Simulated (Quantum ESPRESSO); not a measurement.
# Band structure of MoSi₂

MoSi₂, tetragonal, space group I4/mmm (No. 139), with a = 3.200 Å and c = 7.861 Å. These bands were computed with PBE in Quantum ESPRESSO (a plane-wave cutoff of 544 eV and 16 × 16 × 16 k-points). Dots are the computed points. Zero is the Fermi level.

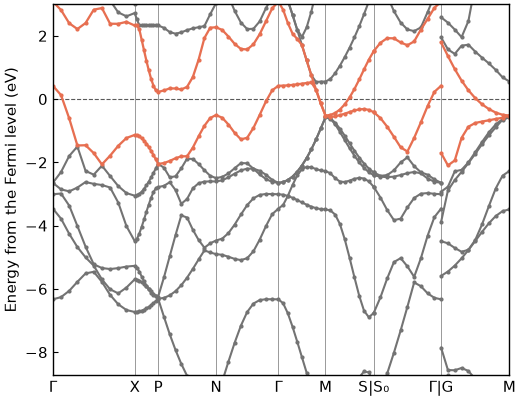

Two bands cross the Fermi level on these lines, so there is no gap. The lowest of them runs from −2.10 eV between G and M (about 10 % of the way from G) to 0.53 eV between M and Γ (about 30 % of the way from M). Another, higher up, runs from −0.52 eV at M to 3.08 eV at Γ. The run leaves out spin–orbit coupling, which splits some of these bands by up to a few tenths of an eV.

Measured cost of this study's runs, whether or not they are used above (Quantum ESPRESSO's pw.x, PBE, Si2Mo, 3 atoms, cutoff 544.2 eV), all on 2 MPI ranks of Arm Neoverse V1, shared host:

| run | k-mesh | wall time |
| --- | --- | --- |
| SCF | 16×16×16 | 1.8 min |
| bands at fixed density | – | 28 s |

Each time is that of one step. Some steps read the files of earlier runs, which need not all be listed here.

[This study's Quantum ESPRESSO runs used version 7.5.]
